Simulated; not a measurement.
# InP: thermal expansion from first principles

InP (space group F4̄3m, No. 216), a = 5.827 Å. Computed with LDA phonons from the program in the quasi-harmonic approximation.

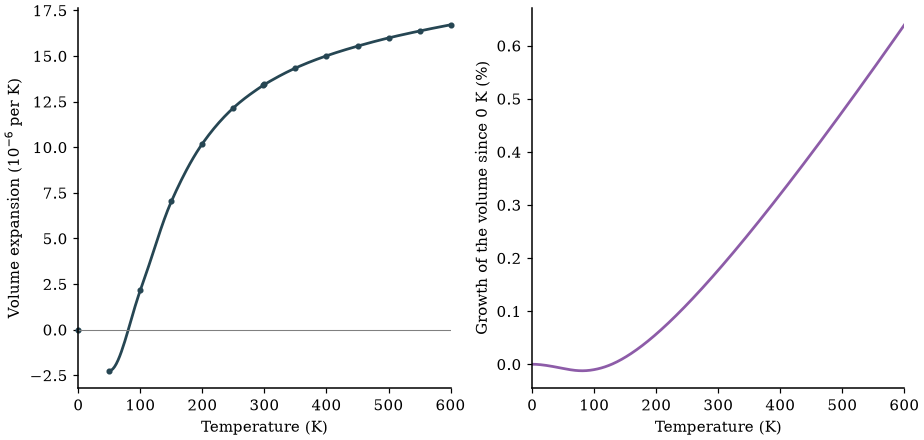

At 300 K the volume grows by 13.4 × 10⁻⁶ per kelvin, which is 4.5 × 10⁻⁶ for a length. Below about 80 K the coefficient is negative: there the crystal contracts as it warms. From 0 to 600 K the volume grows by 0.64 % in all. These are quasi-harmonic values: phonons at several volumes, no other anharmonic effects.

Measured cost: 12 min on 8 threads of Arm Neoverse V2, shared host (DFPT phonons and thermal expansion, LDA, InP, 2 atoms, k-mesh 12×12×12, cutoff 487.2 eV, q-mesh 4×4×4).
